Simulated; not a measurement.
**Run report: Li2F2, molecular dynamics**

System: Li2F2 ((LiF)2 ring).
Method: RKS revPBE/def2-SVP.

The geometry comes from this level: r2SCAN-D4/def2-TZVP.

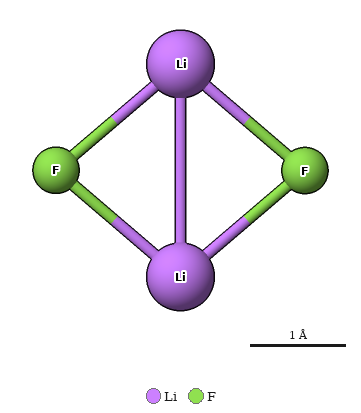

Figure 1. The starting structure (ball-and-stick view, seen on its broad side). Sticks mark near contacts. Bond lengths as drawn: F–Li 1.72 Å and Li–Li 2.24 Å.

**The input**
```yaml
crystal:
  periodic: [false, false, false]
  atoms:
    - {symbol: Li, position_ang: [0.712348, 0.624634, 0.597454]}
    - {symbol: F, position_ang: [0.177736, 0.786491, -1.034020]}
    - {symbol: Li, position_ang: [-0.712333, -0.624633, -0.597462]}
    - {symbol: F, position_ang: [-0.177741, -0.786493, 1.034028]}
basis:
  gaussian: {orbitals: def2-SVP}
hamiltonian: {xc: {name: revPBE}}
md: {timestep: 1 fs, n_steps: 15, ensemble: nvt_nose_hoover, temperature: 1500, initial_velocities: maxwell_boltzmann, seed: 845}
scf: {omitted_lower_state_checks: [starts]}
```

Run as:
```bash
dft run in.yaml --threads 4 --pin off --events-out ev --progress --plain --max-ram 3916MiB
```

**Output**
```
Functional definition: revPBE
  name "revPBE"
  cite "Zhang & Yang, Phys. Rev. Lett. 80, 890 (1998) doi:10.1103/PhysRevLett.80.890"
  cite "Perdew, Burke & Ernzerhof, Phys. Rev. Lett. 77, 3865 (1996) doi:10.1103/PhysRevLett.77.3865"
  parameter kappa = 1.245
  parameter beta = 0.06672455060314922
  exchange = pbe_x(kappa = kappa, mu = beta*pi^2/3)
  correlation = pbe_c(beta = beta)
these checks for a lower state are left out or cut short: starts
568 factors; their error is unknown
mean field evaluation 1: about -5835.3852 eV, gradient 6.4e1 eV
mean field evaluation 2: about -5727.0985 eV, gradient 2.2e2 eV
mean field evaluation 4: about -5842.0060 eV, gradient 8.8e-1 eV
mean field evaluation 8: about -5841.9594 eV, gradient 3.3e-2 eV
mean field -5841.95938746 eV, -214.6880476670 hartree, gradient 4.9e-5 eV, S^2 0.000000; 0 other end points of the search recorded, 0 dependent functions left out
the calculation of the forces begins
reference -5841.95948822 eV, -214.6880513698 hartree; 12, 12 occupied and 34, 34 virtual orbitals, 568 factors
md step     0: t =     0.00 fs  T =  1500.0 K  F+E_penalty+E_count = -5841.95938746 eV  E_kin = 0.387780 eV  conserved = -5841.57160747 eV  (19 SCF iters)
these checks for a lower state are left out or cut short: starts, cluster_reference, orbital_swaps, neighbouring_geometries, increment
568 factors; their error is unknown
mean field evaluation 16: about -5842.0010 eV, gradient 2.9e-3 eV
mean field -5841.95386759 eV, -214.6878448153 hartree, gradient 1.0e-5 eV, S^2 0.000000; 0 other end points of the search recorded, 0 dependent functions left out
[... from here on the field's lines of each further geometry are left out, up to the last ...]
md step     1: t =     1.00 fs  T =  1478.5 K  F+E_penalty+E_count = -5841.95386759 eV  E_kin = 0.382209 eV  conserved = -5841.57165831 eV  (21 SCF iters)
md step     2: t =     2.00 fs  T =  1419.2 K  F+E_penalty+E_count = -5841.93856142 eV  E_kin = 0.366889 eV  conserved = -5841.57167420 eV  (21 SCF iters)
md step     3: t =     3.00 fs  T =  1322.5 K  F+E_penalty+E_count = -5841.91352584 eV  E_kin = 0.341891 eV  conserved = -5841.57164190 eV  (21 SCF iters)
md step     4: t =     4.00 fs  T =  1191.6 K  F+E_penalty+E_count = -5841.87958033 eV  E_kin = 0.308048 eV  conserved = -5841.57155168 eV  (21 SCF iters)
md step     5: t =     5.00 fs  T =  1033.1 K  F+E_penalty+E_count = -5841.83843209 eV  E_kin = 0.267073 eV  conserved = -5841.57140203 eV  (21 SCF iters)
md step     6: t =     6.00 fs  T =   857.0 K  F+E_penalty+E_count = -5841.79268292 eV  E_kin = 0.221559 eV  conserved = -5841.57120121 eV  (22 SCF iters)
md step     7: t =     7.00 fs  T =   676.3 K  F+E_penalty+E_count = -5841.74569076 eV  E_kin = 0.174846 eV  conserved = -5841.57096709 eV  (22 SCF iters)
md step     8: t =     8.00 fs  T =   505.7 K  F+E_penalty+E_count = -5841.70128130 eV  E_kin = 0.130728 eV  conserved = -5841.57072698 eV  (21 SCF iters)
md step     9: t =     9.00 fs  T =   359.9 K  F+E_penalty+E_count = -5841.66331870 eV  E_kin = 0.093030 eV  conserved = -5841.57051477 eV  (21 SCF iters)
md step    10: t =    10.00 fs  T =   251.8 K  F+E_penalty+E_count = -5841.63518534 eV  E_kin = 0.065096 eV  conserved = -5841.57036377 eV  (22 SCF iters)
md step    11: t =    11.00 fs  T =   190.7 K  F+E_penalty+E_count = -5841.61927532 eV  E_kin = 0.049296 eV  conserved = -5841.57029846 eV  (22 SCF iters)
md step    12: t =    12.00 fs  T =   180.5 K  F+E_penalty+E_count = -5841.61662502 eV  E_kin = 0.046663 eV  conserved = -5841.57032790 eV  (22 SCF iters)
md step    13: t =    13.00 fs  T =   219.5 K  F+E_penalty+E_count = -5841.62677640 eV  E_kin = 0.056758 eV  conserved = -5841.57044364 eV  (21 SCF iters)
md step    14: t =    14.00 fs  T =   300.9 K  F+E_penalty+E_count = -5841.64790234 eV  E_kin = 0.077793 eV  conserved = -5841.57062292 eV  (21 SCF iters)
the calculation of the forces begins
reference -5841.67725957 eV, -214.6776796581 hartree; 12, 12 occupied and 34, 34 virtual orbitals, 568 factors
these checks for a lower state are left out or cut short: starts
568 factors; their error is unknown
mean field -5841.67714912 eV, -214.6776755992 hartree, gradient 2.1e-5 eV, S^2 0.000000; 0 other end points of the search recorded, 0 dependent functions left out
the calculation of the forces begins
reference -5841.67725957 eV, -214.6776796581 hartree; 12, 12 occupied and 34, 34 virtual orbitals, 568 factors
md step    15: t =    15.00 fs  T =   413.8 K  F+E_penalty+E_count = -5841.67714912 eV  E_kin = 0.106964 eV  conserved = -5841.57083515 eV  (9 SCF iters)
```

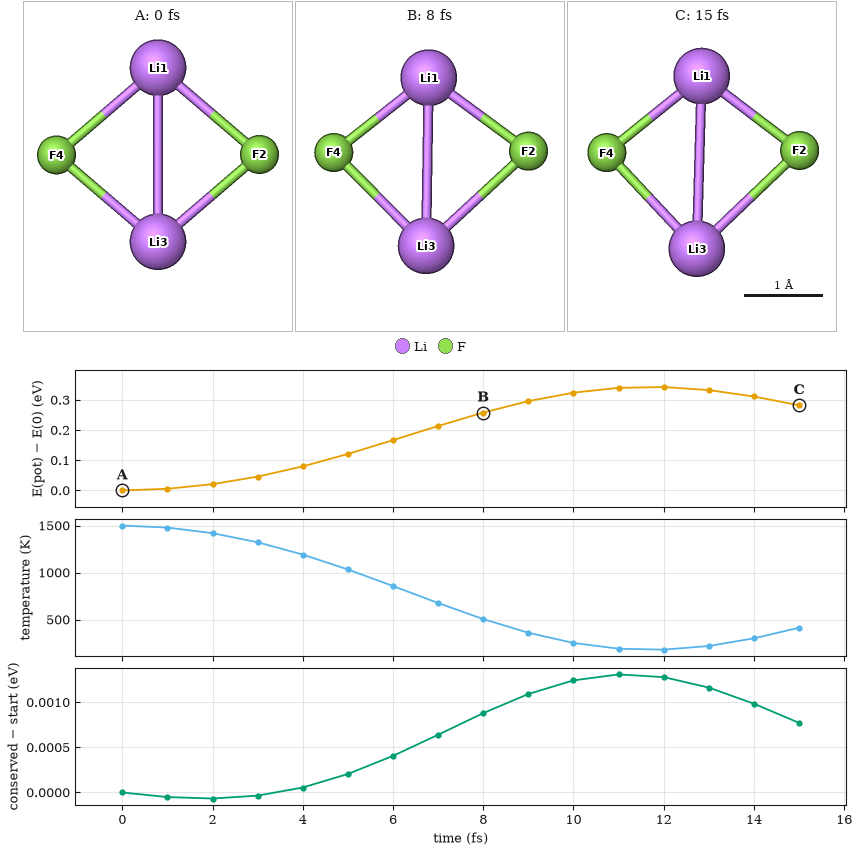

Figure 2. Frames of the molecular dynamics (ball-and-stick, seen on its broad side) above the curves, on which the letters mark them. The trajectory kept here has 16 frames over 15 fs. The temperature starts at 1500 K, ranges from 180 to 1500 K and averages 303 K over the second half. The potential energy ends 0.282 eV above its first value. The conserved quantity stays within 0.0014 eV. After an unweighted best fit of the last frame on the first, the root-mean-square displacement is 0.10 Å.

```
Total energy: -5841.67725957 eV, -214.6776796581 hartree
Atom 0 at     0.697865     0.518402     0.512863 Å, force     1.258945     1.133275     0.902368 eV/Å
Atom 1 at     0.181245     0.795168    -0.957780 Å, force    -0.618072    -0.085316    -1.657176 eV/Å
Atom 2 at    -0.730020    -0.754289    -0.618024 Å, force     0.226298     0.620381    -0.057936 eV/Å
Atom 3 at    -0.169499    -0.709002     0.996200 Å, force    -0.867171    -1.668340     0.812744 eV/Å
Dipole moment:    -0.060047    -0.250699    -0.116959 e Å
Checks for a lower state left out: starts
```

**Trajectory as extended XYZ (Å, eV, eV/Å), 16 frames, from step=0 to step=15**
```
4
Properties=species:S:1:pos:R:3:forces:R:3 step=0 time_fs=0.0 energy=-5841.95939 temperature=1500.0
Li    0.7123    0.6246    0.5975   -0.0072  -0.0065  -0.0055
F     0.1777    0.7865   -1.0340    0.0078   0.0353  -0.0469
Li   -0.7123   -0.6246   -0.5975    0.0071   0.0065   0.0056
F    -0.1777   -0.7865    1.0340   -0.0077  -0.0352   0.0468
4
Properties=species:S:1:pos:R:3:forces:R:3 step=1 time_fs=1.0 energy=-5841.95387 temperature=1478.5
Li    0.7028    0.6088    0.5871    0.1485   0.1631   0.0940
F     0.1792    0.7872   -1.0258   -0.0642  -0.0006  -0.1923
Li   -0.7141   -0.6358   -0.5973    0.0175   0.0651  -0.0434
F    -0.1751   -0.7774    1.0295   -0.1018  -0.2275   0.1417
4
Properties=species:S:1:pos:R:3:forces:R:3 step=2 time_fs=2.0 energy=-5841.93856 temperature=1419.2
Li    0.6935    0.5931    0.5768    0.3202   0.3476   0.1963
F     0.1806    0.7880   -1.0176   -0.1373  -0.0295  -0.3512
Li   -0.7158   -0.6470   -0.5971    0.0261   0.1201  -0.0894
F    -0.1725   -0.7683    1.0250   -0.2090  -0.4382   0.2444
4
Properties=species:S:1:pos:R:3:forces:R:3 step=3 time_fs=3.0 energy=-5841.91353 temperature=1322.5
Li    0.6847    0.5780    0.5669    0.5055   0.5443   0.2992
F     0.1820    0.7887   -1.0096   -0.2106  -0.0509  -0.5217
Li   -0.7175   -0.6579   -0.5971    0.0334   0.1714  -0.1313
F    -0.1700   -0.7595    1.0207   -0.3284  -0.6648   0.3538
4
Properties=species:S:1:pos:R:3:forces:R:3 step=4 time_fs=4.0 energy=-5841.87958 temperature=1191.6
Li    0.6765    0.5636    0.5573    0.7000   0.7478   0.4004
F     0.1832    0.7894   -1.0019   -0.2829  -0.0647  -0.7004
Li   -0.7191   -0.6686   -0.5973    0.0401   0.2191  -0.1679
F    -0.1677   -0.7511    1.0165   -0.4573  -0.9023   0.4679
4
Properties=species:S:1:pos:R:3:forces:R:3 step=5 time_fs=5.0 energy=-5841.83843 temperature=1033.1
Li    0.6694    0.5502    0.5483    0.8973   0.9505   0.4973
F     0.1844    0.7901   -0.9945   -0.3529  -0.0712  -0.8826
Li   -0.7207   -0.6790   -0.5977    0.0470   0.2636  -0.1979
F    -0.1656   -0.7431    1.0125   -0.5914  -1.1429   0.5833
4
Properties=species:S:1:pos:R:3:forces:R:3 step=6 time_fs=6.0 energy=-5841.79268 temperature=857.0
Li    0.6634    0.5382    0.5400    1.0895   1.1434   0.5878
F     0.1853    0.7907   -0.9876   -0.4192  -0.0715  -1.0630
Li   -0.7222   -0.6891   -0.5983    0.0547   0.3053  -0.2205
F    -0.1638   -0.7356    1.0089   -0.7249  -1.3771   0.6957
4
Properties=species:S:1:pos:R:3:forces:R:3 step=7 time_fs=7.0 energy=-5841.74569 temperature=676.3
Li    0.6590    0.5278    0.5325    1.2673   1.3161   0.6706
F     0.1860    0.7913   -0.9812   -0.4803  -0.0671  -1.2354
Li   -0.7236   -0.6987   -0.5993    0.0640   0.3447  -0.2347
F    -0.1624   -0.7289    1.0056   -0.8509  -1.5937   0.7996
4
Properties=species:S:1:pos:R:3:forces:R:3 step=8 time_fs=8.0 energy=-5841.70128 temperature=505.7
Li    0.6563    0.5191    0.5259    1.4208   1.4576   0.7447
F     0.1865    0.7919   -0.9755   -0.5348  -0.0597  -1.3936
Li   -0.7249   -0.7079   -0.6006    0.0755   0.3823  -0.2402
F    -0.1614   -0.7230    1.0027   -0.9615  -1.7803   0.8891
4
Properties=species:S:1:pos:R:3:forces:R:3 step=9 time_fs=9.0 energy=-5841.66332 temperature=359.9
Li    0.6557    0.5126    0.5204    1.5400   1.5577   0.8095
F     0.1867    0.7924   -0.9704   -0.5811  -0.0516  -1.5312
Li   -0.7262   -0.7165   -0.6022    0.0897   0.4188  -0.2365
F    -0.1609   -0.7180    1.0003   -1.0485  -1.9249   0.9582
4
Properties=species:S:1:pos:R:3:forces:R:3 step=10 time_fs=10.0 energy=-5841.63519 temperature=251.8
Li    0.6571    0.5081    0.5160    1.6163   1.6084   0.8643
F     0.1866    0.7930   -0.9661   -0.6180  -0.0449  -1.6420
Li   -0.7273   -0.7245   -0.6042    0.1068   0.4544  -0.2240
F    -0.1610   -0.7139    0.9984   -1.1051  -2.0179   1.0017
4
Properties=species:S:1:pos:R:3:forces:R:3 step=11 time_fs=11.0 energy=-5841.61928 temperature=190.7
Li    0.6608    0.5059    0.5128    1.6435   1.6055   0.9073
F     0.1862    0.7934   -0.9627   -0.6440  -0.0417  -1.7207
Li   -0.7282   -0.7319   -0.6065    0.1268   0.4894  -0.2031
F    -0.1616   -0.7109    0.9969   -1.1264  -2.0532   1.0165
4
Properties=species:S:1:pos:R:3:forces:R:3 step=12 time_fs=12.0 energy=-5841.61662 temperature=180.5
Li    0.6668    0.5060    0.5109    1.6189   1.5497   0.9359
F     0.1854    0.7939   -0.9601   -0.6578  -0.0435  -1.7630
Li   -0.7290   -0.7386   -0.6091    0.1494   0.5237  -0.1748
F    -0.1627   -0.7089    0.9960   -1.1105  -2.0298   1.0019
4
Properties=species:S:1:pos:R:3:forces:R:3 step=13 time_fs=13.0 energy=-5841.62678 temperature=219.5
Li    0.6751    0.5082    0.5102    1.5432   1.4461   0.9468
F     0.1844    0.7944   -0.9585   -0.6585  -0.0514  -1.7664
Li   -0.7296   -0.7446   -0.6119    0.1740   0.5572  -0.1403
F    -0.1645   -0.7080    0.9956   -1.0588  -1.9519   0.9599
4
Properties=species:S:1:pos:R:3:forces:R:3 step=14 time_fs=14.0 energy=-5841.64790 temperature=300.9
Li    0.6855    0.5124    0.5109    1.4209   1.3037   0.9364
F     0.1830    0.7948   -0.9577   -0.6453  -0.0655  -1.7305
Li   -0.7300   -0.7499   -0.6149    0.1999   0.5896  -0.1008
F    -0.1667   -0.7080    0.9957   -0.9755  -1.8278   0.8949
4
Properties=species:S:1:pos:R:3:forces:R:3 step=15 time_fs=15.0 energy=-5841.67715 temperature=413.8
Li    0.6979    0.5184    0.5129    1.2589   1.1333   0.9024
F     0.1812    0.7952   -0.9578   -0.6181  -0.0853  -1.6572
Li   -0.7300   -0.7543   -0.6180    0.2263   0.6204  -0.0579
F    -0.1695   -0.7090    0.9962   -0.8672  -1.6683   0.8127
```

**Results in brief**

- outcome: finished
- mean temperature over the second half: 303 K
- trajectory: 15 steps, 15 fs
- ensemble: nvt_nose_hoover
- temperature in the input: 1500 K
- time step: 1 fs
- potential energy (last step): −5841.6773 eV
- SCF solution under orbital rotations (last step): stable
- largest force (length of the vector) (last step): 2.048 eV/Å
- dipole moment (last step): 1.36 D
- hardware: 4 threads of Arm Neoverse V2, 23 GiB of memory available, shared host
- wall time: 3.7 s (CPU time 12 s)
- peak memory: 0.22 GiB

So short a trajectory is not equilibrated. The mean temperature stays far from the 1500 K of the thermostat over the second half: the run isn't equilibrated.
